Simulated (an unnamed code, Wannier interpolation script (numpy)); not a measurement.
## Ir: Hall response under strain

How sensitive is the Hall response of Ir to the lattice?

Main program and level: unnamed code; PBE, plane waves, spinors with spin–orbit coupling; Wannier interpolation.

The database entry behind the starting cell differs from later determinations by our own check (0.1 to 0.3 % short, probably kX units), so it need not match the best structure at ambient conditions.

### Step 1. The starting structure

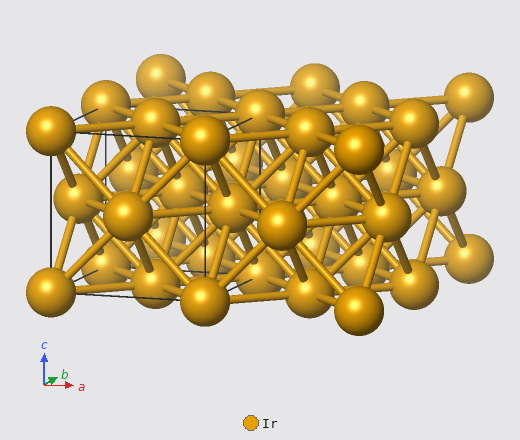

Start, viewed slightly off an axis; iridium orange. 2×2×1 cells are drawn. This picture shows the conventional cell, with its axes. Some periodic images of atoms are drawn too.

The cell is taken from the Crystallography Open Database. 

### Step 2. SCF on spinors, the unnamed code

A spin Hall current needs spin–orbit coupling here, so the states are spinors from the start. The run fixes the density and the energy scale for the windows of the Wannier step. A path through the zone is solved too, as a test for the model.

Contents of input.yaml:

```yaml
crystal:
  lattice:
    - [0.0, 1.9156, 1.9156]
    - [1.9156, 0.0, 1.9156]
    - [1.9156, 1.9156, 0.0]
  atoms:
    - { symbol: Ir, position: [0.0, 0.0, 0.0] }
kpoints:
  mp_grid: { grid: [9, 9, 9] }
  band_path:
    path:
      - [0.0, 0.0, 0.0]
      - [0.5, 0.0, 0.5]
      - [0.625, 0.25, 0.625]
      - [0.375, 0.375, 0.75]
      - [0.0, 0.0, 0.0]
      - [0.5, 0.5, 0.5]
    npoints: 15
scf:
  occupations: { method: fermi_dirac, width: 0.05 }
  n_extra_bands: 11
  max_iter: 120
hamiltonian:
  xc: pbe
magnetization:
  noncollinear: true
  spin_orbit: true
output:
  write_bands: true
  eigenvalues: true
checkpoint:
  write: ck
```

Command:

```console
$ dft run input.yaml --threads 2 --pin off --max-ram 5120MiB --backend cpu --events-out ev --progress --plain --runs-dir out
```

Numbers of over 12 decimals in the logs are rounded to 6 here.

Output:

```text
scf.n_extra_bands = 11 over 17 filled bands (N_el = 17.0): the run solves 28 bands
Engine: dft, aarch64-unknown-linux-gnu
Pseudopotentials: kind: paw_fr
Pseudopotential: Ir, paw_fr, valence charge 17, recommended cutoff 420 eV (normal), Ir.paw#standard-fr
Functional definition: PBE
  parameter kappa = 0.804
  parameter beta = 0.066725
  exchange = pbe_x(kappa = kappa, mu = beta*pi^2/3)
[...]
k-point 0: bands = [... 13 lower, 21.7805, 22.6105, 22.6105, 24.9953, 24.9953, 24.9953, 24.9953, 39.6339, ... 7 higher]
  k-point 1: bands = [... 13 lower, 21.9292, 22.7447, 22.7447, 24.7874, 24.7874, 24.9490, 24.9490, 40.5472, ... 7 higher]
  k-point 2: bands = [... 13 lower, 22.0601, 23.0750, 23.0750, 24.7032, 24.7032, 25.2241, 25.2241, 40.1620, ... 7 higher]
  k-point 34: bands = [... 13 lower, 21.3862, 24.5055, 24.5055, 27.2964, 27.2964, 32.6124, 32.6124, 35.3293, ... 7 higher]
[key lines of the parts left out:]
SCF converged after 6 iterations
Magnetization: |M| = 0.0000 μB,  M = (+0.0000, +0.0000, +0.0000) μB
Free energy (F): -11967.191167 eV
Fermi energy:    26.059774 eV
```

Run time: 3.3 s. Hardware: 2 threads of Arm Neoverse V1, shared host; peak memory 0.29 GiB; 5.8 s of CPU time.

Read from the output:

```
Fermi energy : 26.06 eV
```

The run, held to time reversal, converged; its Fermi energy lies at 26.06 eV on this program's zero.

### Step 3. The Wannier set

The dense sums are done on a tight-binding model made from this coarse mesh. The frozen window covers the Fermi energy, where the model has to be best; the outer window reaches high to give the trial orbitals states to project on.

Trial orbitals: Ir 6s, Ir 6p and Ir 5d (18 spinor functions). The windows are counted from the Fermi energy of the run before: outer to 42.7 eV above it, frozen to 3.0 eV.

input.yaml, the sections that differ from step 2:

```yaml
kpoints:
  mp_grid: { grid: [9, 9, 9] }
checkpoint:
  read: ck
output:
  wannier:
    kmesh: [6, 6, 6]
    projections:
      - { species: Ir, l: s, shell: 6 }
      - { species: Ir, l: p, shell: 6 }
      - { species: Ir, l: d, shell: 5 }
    seedname: w
    disentanglement:
      window: [14.72, 68.77]
      frozen_window: [14.72, 29.06]
      conv_tol: 1.0e-07
      mix: 1.0
    minimise: true
    conv_tol: 1.0e-05
    max_iter: 1500
    write_tb: true
# crystal, scf, hamiltonian, magnetization: as in step 2
```

Output:

```text
Ir: the file doesn't list 6p, so it is added from the neutral free atom; the dataset's partial waves leave at most 2.8e-2 of an orbital's norm unspanned inside its sphere
[...]
Crystal: 1 atoms, lattice volume = 14.059 Å³
Basis set: ecut = 420 eV, 283 PW (Γ)
Bands: 28, of which v1, the nominal top of the filled ones, is band 17 counted from 1 (16 counted from 0)
[...]
WARN: <dir> 2682 periodic images of 2664 elements of H(R) lie 4.88e-4 to 1.95e-3 Å beyond their element's nearest image, near the 9.77e-4 Å window within which an element is shared among its images; whether they share it moves the interpolated H(k) by 8.1e-2 eV (Frobenius norm, root mean square over the Brillouin zone); at the model's own mesh points H(k) does not change
[key lines of the parts left out:]
SCF converged after 2 iterations
Magnetization: |M| = 0.0000 μB,  M = (+0.0000, +0.0000, +0.0000) μB
Free energy (F): -11967.191167 eV
Fermi energy:    26.059763 eV
```

The job ended after 14 s (2 threads; peak memory 0.55 GiB; 25 s of CPU time).

Numbers from this step:

```
gauge-invariant spread                         : 14.63 Å²
total spread                                   : 18.30 Å²
line searches of the spread                    : 33
subspace iterations                            : 88
mean miss of frozen states between mesh points : 0.005045 eV
```

### Step 4. Interpolation on dense meshes

The spin Berry curvature peaks sharply where spin–orbit coupling splits states near the Fermi energy, so the sum is repeated on finer meshes, and a temperature smooths the occupation step.

A script picks the subspace from the projections, lowers the spread by a short descent, and takes spin and orbital operators from the orthonormalised projections. Pairs of states closer than 0.02 eV are damped in the spin and orbital sums (the key broadening serves the optics alone). Meshes are rounded to multiples of the Wannier mesh, and the results are averaged over the point group, which imposes its zeros and equalities. The tops of the windows are set anew from the energies on the Wannier mesh. The key l_leaves_out drops the listed p shells from the orbital operator. 

Contents of berry.in:

```
seed = w
model = projections
fermi_energy = 26.05977
temperature = 100
threads = 2
electrons = 9
meshes = 36 36 36  78 78 78  114 114 114
reduce_mesh = true
outer_window = 14.72 65.34
frozen_window = 14.72 29.06
subspace_iterations = 15
spread_steps = 150
start = atomic
l_leaves_out = 2  # p shells of the metals
broadening = 0.05
bands_file = bands.tsv
path = 0 0 0  0.5 0 0.5  0.625 0.25 0.625  0.375 0.375 0.75  0 0 0  0.5 0.5 0.5
check_window = 1.5
```

Command:

```console
$ python berry.py berry.in
```

Output:

```text
Wannier interpolation of Berry-phase quantities

 bands 44, functions 18, k-points 216 (6 6 6), neighbours 8
 states in the outer window: 30 to 34; frozen: 10 to 12
 subspace: Omega_I = 15.2492 A^2 after 15 iterations; least singular value of the projections 7.48e-02; spread descent 16 steps; share on the trial orbitals 0.9902
 total spread 24.8676 A^2
   n      centre (A)                     spread (A^2)
   1    0.0000    0.0000    0.0000     1.6783
   2    0.0000    0.0000    0.0000     1.6783
   3    0.0000    0.0000    0.0000     2.1986
   4    0.0000    0.0000    0.0000     2.1986
   5    0.0000    0.0000    0.0000     2.1989
   6    0.0000    0.0000    0.0000     2.1989
[...]
sums are averaged over 96 operations of the point group (48 with time reversal)
 Fermi level of the model for 9 electrons at 100 K: 26.0986 eV (+39 meV from the typed one)

 bands on the path within 1.5 eV of the Fermi level: miss against the run's own, r.m.s. 14.4 meV, largest 108 meV (576 levels)
 model ready after 7 s

 anomalous Hall conductivity at the Fermi level (S/cm)
   mesh            T = 0: yz          zx          xy    |  T: yz          zx          xy       seconds   points summed
   36   36   36          0.0         0.0         0.0  |         0.0         0.0         0.0      14.4     46656
   78   78   78          0.0         0.0         0.0  |         0.0         0.0         0.0       5.8     18144
  114  114  114          0.0         0.0         0.0  |         0.0         0.0         0.0      14.7     47520
 mesh 36 36 36: spin Hall z:xy x:yz y:zx     310.7     310.7     310.7; orbital    3994.7    3994.7    3994.7; Nernst   0.000   0.000   0.000
 mesh 78 78 78: spin Hall z:xy x:yz y:zx     311.4     311.4     311.4; orbital    3997.1    3997.1    3997.1; Nernst   0.000   0.000   0.000
 mesh 114 114 114: spin Hall z:xy x:yz y:zx     306.1     306.1     306.1; orbital    4003.4    4003.4    4003.4; Nernst   0.000   0.000   0.000
 largest part removed by the averaging on the shifted mesh 36 36 36 (noise of model and mesh): ahc 0, shc 39, ohc 30

 at the Fermi level, T = 100 K: states below 9.000, density of states 0.893 /eV a cell
[...]
plasma energies xx yy zz (eV):    9.784    9.784    9.784
[...]
spin Hall conductivity ((hbar/e) S/cm); rows current, columns field
   x         0.0        0.0        0.0
             0.0        0.0      306.1
             0.0     -306.1        0.0
   y         0.0        0.0     -306.1
             0.0        0.0        0.0
           306.1        0.0        0.0
   z         0.0      306.1        0.0
          -306.1        0.0        0.0
             0.0        0.0        0.0
 orbital (atom-centred) Hall conductivity ((hbar/e) S/cm); rows current, columns field
   x         0.0        0.0        0.0
             0.0        0.0     4003.4
             0.0    -4003.4        0.0
   y         0.0        0.0    -4003.4
             0.0        0.0        0.0
          4003.4        0.0        0.0
   z         0.0     4003.4        0.0
         -4003.4        0.0        0.0
             0.0        0.0        0.0
[...]
done after 42 s
```

Wall time 43 s (2 threads); peak memory 0.31 GiB; 80 s of CPU time.

Counting electrons on the dense mesh moves the Fermi energy by +39 meV from the typed one; the mesh and smearing of the self-consistent run and the miss of the model all enter. All sums of the script use the moved value.

The model follows the run's bands within 1.5 eV of the Fermi energy to 14 meV r.m.s. and 108 meV at worst, inside the 50 and 400 meV that were set as limits.

On the meshes from coarse to fine the spin Hall component z:xy at 100 K reads 311, 311 and 306 (hbar/e) S/cm. The last step changes it by about 2 %, so at the Fermi energy the sum has settled for this model.

T = 100 K, mesh [114, 114, 114]. Spin Hall conductivity, z:xy = x:yz = y:zx against shift of the Fermi energy, zero at the neutral filling:

```
shift of the Fermi energy (eV)  spin Hall conductivity, z:xy = x:yz = y:zx ((hbar/e) S/cm)
                          -1.4                                                        -590
                          -1.2                                                        -711
                          -1.0                                                        -452
                          -0.8                                                        -317
                          -0.6                                                        -197
                          -0.4                                                       -66.2
                          -0.2                                                         100
                           0.0                                                         306
                           0.2                                                         560
                           0.4                                                         846
                           0.6                                                        1148
                           0.8                                                        1759
                           1.0                                                        2008
                           1.2                                                        1867
                           1.4                                                        1600
```

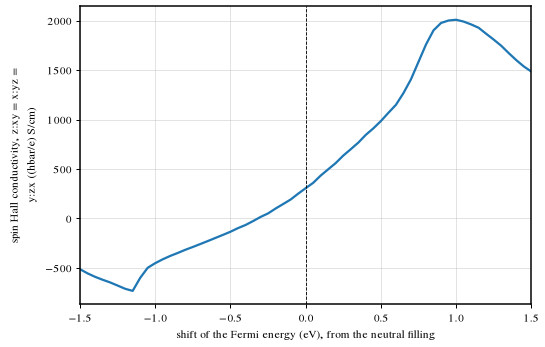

Spin Hall conductivity, z:xy = x:yz = y:zx against shift of the Fermi energy.

### Step 5. Self-consistent run, the unnamed code

The cell is changed (volume strain +0.060, counted from the unstrained cell), and the chain is run anew.

The cell differs from the one that the last finished run ended in (a 2.709 → 2.762 Å, b 2.709 → 2.762 Å, c 2.709 → 2.762 Å).

input.yaml, the sections that differ from step 3:

```yaml
crystal:
  lattice:
    - [0.0, 1.95317032, 1.95317032]
    - [1.95317032, 0.0, 1.95317032]
    - [1.95317032, 1.95317032, 0.0]
  atoms:
    - { symbol: Ir, position: [0.0, 0.0, 0.0] }
kpoints:
  mp_grid: { grid: [9, 9, 9] }
  band_path:
    path:
      - [0.0, 0.0, 0.0]
      - [0.5, 0.0, 0.5]
      - [0.625, 0.25, 0.625]
      - [0.375, 0.375, 0.75]
      - [0.0, 0.0, 0.0]
      - [0.5, 0.5, 0.5]
    npoints: 15
output:
  write_bands: true
  eigenvalues: true
checkpoint:
  write: ck
# scf, hamiltonian, magnetization: as in step 3
```

Command:

```console
$ dft run input.yaml --threads 2 --pin off --max-ram 5120MiB --backend cpu --events-out ev --progress --plain --runs-dir out
```

Output:

```text
[...]
Crystal: 1 atoms, lattice volume = 14.902 Å³
Basis set: ecut = 420 eV, 283 PW (Γ)
Bands: 28, of which v1, the nominal top of the filled ones, is band 17 counted from 1 (16 counted from 0)
Symmetry: 48 space group operations + 48 with time reversal
[...]
k-points: 35 of 729
Projection manifold: j_resolved (fully-relativistic pseudo-atomic orbitals)
[...]
k-point 0: bands = [... 13 lower, 20.2586, 21.0968, 21.0968, 23.2504, 23.2504, 23.2504, 23.2504, 37.9443, ... 7 higher]
  k-point 1: bands = [... 13 lower, 20.3907, 21.2180, 21.2180, 23.0606, 23.0606, 23.2190, 23.2190, 38.7791, ... 7 higher]
  k-point 2: bands = [... 13 lower, 20.5065, 21.5260, 21.5260, 22.9731, 22.9731, 23.4850, 23.4850, 38.1625, ... 7 higher]
  k-point 34: bands = [... 13 lower, 19.9089, 22.8183, 22.8183, 25.3286, 25.3286, 30.3865, 30.3865, 33.0106, ... 7 higher]
[key lines of the parts left out:]
SCF converged after 6 iterations
Magnetization: |M| = 0.0000 μB,  M = (+0.0000, +0.0000, +0.0000) μB
Free energy (F): -11967.196604 eV
Fermi energy:    24.215327 eV
```

The job ended after 2.9 s (2 threads; peak memory 0.3 GiB).

Read from the output:

```yaml
fermi_energy: 24.22 eV
```

The run, held to time reversal, converged; its Fermi energy lies at 24.22 eV on this program's zero.

### Step 6. Overlaps and projections

The Wannier step is made anew for this run.

Trial orbitals: Ir 6s, Ir 6p and Ir 5d (18 spinor functions). The windows are counted from the Fermi energy of the run before: outer to 41.1 eV above it, frozen to 3.0 eV.

input.yaml, the sections that differ from step 5:

```yaml
kpoints:
  mp_grid: { grid: [9, 9, 9] }
checkpoint:
  read: ck
output:
  wannier:
    kmesh: [6, 6, 6]
    projections:
      - { species: Ir, l: s, shell: 6 }
      - { species: Ir, l: p, shell: 6 }
      - { species: Ir, l: d, shell: 5 }
    seedname: w
    disentanglement: { window: [13.48, 65.3], frozen_window: [13.48, 27.22] }
# crystal, scf, hamiltonian, magnetization: as in step 5
```

Output:

```text
[...]
Crystal: 1 atoms, lattice volume = 14.902 Å³
Basis set: ecut = 420 eV, 283 PW (Γ)
Bands: 28, of which v1, the nominal top of the filled ones, is band 17 counted from 1 (16 counted from 0)
Symmetry: 48 space group operations + 48 with time reversal
[...]
k-points: 35 of 729
Projection manifold: j_resolved (fully-relativistic pseudo-atomic orbitals)
[...]
k-point 0: bands = [... 13 lower, 20.2586, 21.0968, 21.0968, 23.2504, 23.2504, 23.2504, 23.2504, 37.9443, ... 7 higher]
  k-point 1: bands = [... 13 lower, 20.3907, 21.2180, 21.2180, 23.0606, 23.0606, 23.2190, 23.2190, 38.7791, ... 7 higher]
  k-point 2: bands = [... 13 lower, 20.5065, 21.5260, 21.5260, 22.9731, 22.9731, 23.4850, 23.4850, 38.1625, ... 7 higher]
  k-point 34: bands = [... 13 lower, 19.9089, 22.8183, 22.8183, 25.3286, 25.3286, 30.3865, 30.3865, 33.0106, ... 7 higher]
[key lines of the parts left out:]
SCF converged after 2 iterations
Magnetization: |M| = 0.0000 μB,  M = (+0.0000, +0.0000, +0.0000) μB
Free energy (F): -11967.196604 eV
Fermi energy:    24.215315 eV
```

Wall time 9 s (2 threads); peak memory 0.56 GiB; 16 s of CPU time.

The run wrote the overlaps, projections and energies for the next step.

### Step 7. Interpolation on dense meshes

The script again builds its own model from the overlaps and sums it.

Contents of berry.in:

```
seed = w
model = projections
fermi_energy = 24.21533
temperature = 100
threads = 2
electrons = 9
meshes = 36 36 36  72 72 72  114 114 114
reduce_mesh = true
outer_window = 13.48 62.64
frozen_window = 13.48 27.22
subspace_iterations = 15
spread_steps = 150
start = atomic
broadening = 0.1
bands_file = bands.tsv
path = 0 0 0  0.5 0 0.5  0.625 0.25 0.625  0.375 0.375 0.75  0 0 0  0.5 0.5 0.5
check_window = 1.5
```

Command:

```console
$ python berry.py berry.in
```

Output:

```text
Wannier interpolation of Berry-phase quantities

 bands 44, functions 18, k-points 216 (6 6 6), neighbours 8
 states in the outer window: 30 to 34; frozen: 10 to 12
 subspace: Omega_I = 15.4227 A^2 after 15 iterations; least singular value of the projections 8.17e-02; spread descent 15 steps; share on the trial orbitals 0.9904
 total spread 25.1762 A^2
   n      centre (A)                     spread (A^2)
   1    0.0000    0.0000    0.0000     1.6993
   2    0.0000    0.0000    0.0000     1.6993
   3    0.0000    0.0000    0.0000     2.2271
   4    0.0000    0.0000    0.0000     2.2271
   5    0.0000    0.0000    0.0000     2.2274
   6    0.0000    0.0000    0.0000     2.2274
[...]
sums are averaged over 96 operations of the point group (48 with time reversal)
 Fermi level of the model for 9 electrons at 100 K: 24.2488 eV (+33 meV from the typed one)

 bands on the path within 1.5 eV of the Fermi level: miss against the run's own, r.m.s. 13.5 meV, largest 97 meV (610 levels)
 model ready after 7 s

 anomalous Hall conductivity at the Fermi level (S/cm)
   mesh            T = 0: yz          zx          xy    |  T: yz          zx          xy       seconds   points summed
   36   36   36          0.0         0.0         0.0  |         0.0         0.0         0.0      14.0     46656
   72   72   72          0.0         0.0         0.0  |         0.0         0.0         0.0       4.7     15552
  114  114  114          0.0         0.0         0.0  |         0.0         0.0         0.0      13.8     47520
 mesh 36 36 36: spin Hall z:xy x:yz y:zx     373.4     373.4     373.4; orbital    5144.1    5144.1    5144.1; Nernst   0.000   0.000   0.000
 mesh 72 72 72: spin Hall z:xy x:yz y:zx     381.4     381.4     381.4; orbital    5157.3    5157.3    5157.3; Nernst   0.000   0.000   0.000
 mesh 114 114 114: spin Hall z:xy x:yz y:zx     368.7     368.7     368.7; orbital    5154.9    5154.9    5154.9; Nernst   0.000   0.000   0.000
 largest part removed by the averaging on the shifted mesh 36 36 36 (noise of model and mesh): ahc 0, shc 51, ohc 60

 at the Fermi level, T = 100 K: states below 8.996, density of states 0.983 /eV a cell
[...]
plasma energies xx yy zz (eV):    9.139    9.139    9.139
[...]
spin Hall conductivity ((hbar/e) S/cm); rows current, columns field
   x         0.0        0.0        0.0
             0.0        0.0      368.7
             0.0     -368.7        0.0
   y         0.0        0.0     -368.7
             0.0        0.0        0.0
           368.7        0.0        0.0
   z         0.0      368.7        0.0
          -368.7        0.0        0.0
             0.0        0.0        0.0
 orbital (atom-centred) Hall conductivity ((hbar/e) S/cm); rows current, columns field
   x         0.0        0.0        0.0
             0.0        0.0     5154.9
             0.0    -5154.9        0.0
   y         0.0        0.0    -5154.9
             0.0        0.0        0.0
          5154.9        0.0        0.0
   z         0.0     5154.9        0.0
         -5154.9        0.0        0.0
             0.0        0.0        0.0
[...]
done after 39 s
```

Elapsed: 40 s, on 2 threads; peak memory 0.31 GiB.

Counting electrons on the dense mesh moves the Fermi energy by +33 meV from the typed one; the mesh and smearing of the self-consistent run and the miss of the model all enter. All sums of the script use the moved value.

The model follows the run's bands within 1.5 eV of the Fermi energy to 13 meV r.m.s. and 97 meV at worst, inside the 50 and 400 meV that were set as limits.

On the meshes from coarse to fine the spin Hall component z:xy at 100 K reads 373, 381 and 369 (hbar/e) S/cm. The last step changes it by about 3 %.

(Part 1 of 2 ends here.)

[Logs and program files are shortened in this print: banners, set-up blocks, solver, clock and traceback lines can be left out without a mark of their own.]

[Logs are printed without paths, hosts, clocks, repeated set-up lines and the standing remarks that a program may print on its own settings, such as how far it seeks lower states.]

[Hosts, paths, dates, database ids (printed as entryN), source tags and the programs' standing remarks are cut or masked in the printed files.]

[Where a cell is said to come from a database of computed structures, the database is the Materials Project.]

[Lattice constants of own cells that a recipe calls measured were typed without a cited source.]
